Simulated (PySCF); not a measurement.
# H2Se (hydrogen selenide) at SVWN5/def2-TZVPPD

Aim: the vertical ionisation energy of H2Se (hydrogen selenide) at SVWN5/def2-TZVPPD, from 2 runs. 

Program for the calculation: PySCF 2.14.0.

1 further run of the same task is left out (set aside as unsound or not needed).

**Measured values to compare with.**

NIST CCCBDB quotes, for the gas: dipole moment 0.63 D.

The runs below are set against these values where they give the same quantity.

### Step 1. Starting point

H2Se: 3 atoms, total charge 0, spin state singlet. As SMILES, `[SeH2]`. The coordinates come from a PBE0-D4/def2-TZVP relaxation.

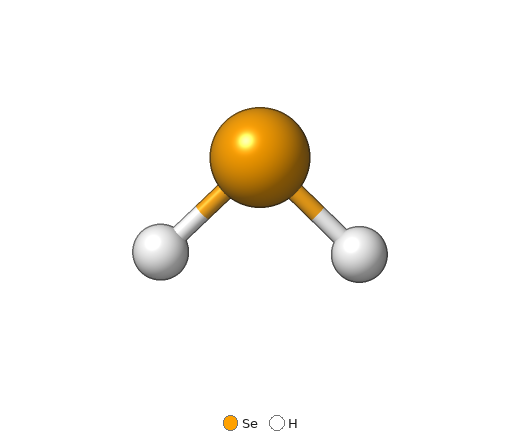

The structure, seen from a chosen angle (selenium orange, hydrogen white).

### Step 2. The energy at SVWN5/def2-TZVPPD

File run.py:

```python
from pyscf import gto, dft

mol = gto.Mole()
mol.atom = '''
Se     1.059494    -0.519108     0.529482
H      0.085850     2.063354     0.271894
H     -1.145344    -1.544265    -0.801357
'''
mol.charge = 0
mol.basis = 'def2-tzvppd'
mol.verbose = 3
mol.unit = 'bohr'
mol.max_memory = 1860
mol.build()

ks = dft.RKS(mol)
ks.xc = 'svwn'
ks.conv_tol = 1e-10
ks.grids.level = 5
ks.kernel()
if not ks.converged:
    ks = ks.newton().run(ks.mo_coeff, ks.mo_occ)

e_tot = ks.e_tot
print('E(%s) = %.9f' % ('SVWN5', e_tot))
```

The run is started by

```console
$ OMP_NUM_THREADS=1 python run.py
```

Output:

```text
converged SCF energy = -2399.31741842604
E(SVWN5) = -2399.317418426
```

Run time: 4.2 s. Hardware: 1 thread of Arm Neoverse V1, shared host; peak memory 0.28 GiB.

### Step 3. The doublet cation

File run.py:

```python
from pyscf import gto, dft

mol = gto.Mole()
mol.atom = 'Se 0.560660 -0.274700 0.280190; H 0.045430 1.091880 0.143880; H -0.606090 -0.817190 -0.424060'
mol.verbose = 4
mol.max_memory = 1860
mol.spin = 1
mol.basis = 'def2-tzvppd'
mol.charge = 1
mol.build()

mf = dft.UKS(mol, xc='svwn')
mf.grids.level = 5
mf.conv_tol = 1e-10
mf.kernel()
if not mf.converged:
    mf = mf.newton().run(mf.mo_coeff, mf.mo_occ)

etot = mf.e_tot
print('Final energy', etot)
```

The run is started by

```console
$ OMP_NUM_THREADS=1 python run.py
```

Output:

```text
PySCF version 2.14.0

[INPUT] num. atoms = 3
[INPUT] num. electrons = 35
[INPUT] charge = 1
[INPUT] spin (= nelec alpha-beta = 2S) = 1
[INPUT] symmetry False subgroup None
[INPUT] Mole.unit = angstrom
[INPUT] Symbol           X                Y                Z      unit          X                Y                Z       unit  Magmom
[INPUT]  1 Se     0.560660000000  -0.274700000000   0.280190000000 AA    1.059493848999  -0.519107766418   0.529482362842 Bohr   0.0
[INPUT]  2 H      0.045430000000   1.091880000000   0.143880000000 AA    0.085850257839   2.063354160890   0.271893794802 Bohr   0.0
[INPUT]  3 H     -0.606090000000  -0.817190000000  -0.424060000000 AA   -1.145344106838  -1.544265291733  -0.801357260383 Bohr   0.0

nuclear repulsion = 24.7844452226509
number of shells = 33
number of NR pGTOs = 150
number of NR cGTOs = 91
basis = def2-tzvppd
ecp = {}

******** <class 'pyscf.dft.uks.UKS'> ********
method = UKS
initial guess = minao
damping factor = 0
level_shift factor = 0
DIIS = <class 'pyscf.scf.diis.CDIIS'>
diis_start_cycle = 1
diis_space = 8
diis_damp = 0
SCF conv_tol = 1e-10
SCF conv_tol_grad = None
SCF max_cycles = 50
direct_scf = True
direct_scf_tol = 1e-13
number electrons alpha = 18  beta = 17
XC library pyscf.dft.libxc version 7.0.0
    S. Lehtola, C. Steigemann, M. J.T. Oliveira, and M. A.L. Marques.,  SoftwareX 7, 1–5 (2018)
XC functionals = svwn
    P. A. M. Dirac.,  Math. Proc. Cambridge Philos. Soc. 26, 376 (1930)
    F. Bloch.,  Z. Phys. 57, 545 (1929)
    S. H. Vosko, L. Wilk, and M. Nusair.,  Can. J. Phys. 58, 1200 (1980)
radial grids:
    Treutler-Ahlrichs [JCP 102, 346 (1995); DOI:10.1063/1.469408] (M4) radial grids

becke partition: Becke, JCP 88, 2547 (1988); DOI:10.1063/1.454033
pruning grids: <function nwchem_prune>
grids dens level: 5
symmetrized grids: False
atomic radii adjust function: <function treutler_atomic_radii_adjust>
small_rho_cutoff = 0
Set gradient conv threshold to 1e-05
tot grids = 91816
init E= -2398.38029080803
[... the frontier-level lines of each cycle are left out ...]

cycle= 1 E= -2398.91757697147  delta_E= -0.537  |g|= 0.391  |ddm|= 0.982
cycle= 2 E= -2398.92000254447  delta_E= -0.00243  |g|= 0.414  |ddm|= 0.44
cycle= 3 E= -2398.94778860607  delta_E= -0.0278  |g|= 0.0204  |ddm|= 0.239
cycle= 4 E= -2398.94798784133  delta_E= -0.000199  |g|= 0.0123  |ddm|= 0.0318
cycle= 5 E= -2398.94809924323  delta_E= -0.000111  |g|= 0.00126  |ddm|= 0.013
cycle= 6 E= -2398.94810010525  delta_E= -8.62e-07  |g|= 0.000217  |ddm|= 0.00198
cycle= 7 E= -2398.94810013585  delta_E= -3.06e-08  |g|= 6.33e-05  |ddm|= 0.00035
cycle= 8 E= -2398.94810013914  delta_E= -3.29e-09  |g|= 8.49e-06  |ddm|= 9.85e-05
cycle= 9 E= -2398.94810013919  delta_E= -5.18e-11  |g|= 8.81e-07  |ddm|= 1.47e-05
Extra cycle  E= -2398.9481001392  delta_E= -1.82e-12  |g|= 5.8e-07  |ddm|= 1.45e-06
converged SCF energy = -2398.9481001392  <S^2> = 0.75170334  2S+1 = 2.0017026
Final energy -2398.948100139196
```

Wall time 7.5 s (1 thread of Arm Neoverse V1, shared host); peak memory 0.29 GiB.

### Step 4. What came out

At SVWN5/def2-TZVPPD:

| quantity | value |
| --- | --- |
| singlet H2Se: total energy | -2399.31742 Eh |
| singlet H2Se: dipole moment | 0.74 D |
| singlet H2Se: HOMO energy | -6.09 eV |
| singlet H2Se: LUMO energy | -1.01 eV |
| singlet H2Se: HOMO–LUMO gap | 5.08 eV |
| doublet cation: total energy | -2398.94810 Eh |
| doublet cation: HOMO energy (highest over α and β) | -15.48 eV |
| doublet cation: LUMO energy (lowest over α and β) | -14.09 eV |
| doublet cation: ⟨S²⟩ | 0.752 |
| vertical ionisation energy (to the doublet cation) | 10.050 eV |

Removing an electron at fixed nuclei costs 10.05 eV (970 kJ/mol). The negative HOMO energy of the first species, 6.09 eV, lies 3.96 eV below that difference. At SVWN5/def2-TZVPPD: Experiment gives 0.63 D for the dipole moment (NIST CCCBDB), so the computed value is 0.11 D (18 %) too high. Mulliken charges (doublet cation) run from +0.24 on H2 to +0.52 on Se1; in a basis this large or diffuse they mean little.
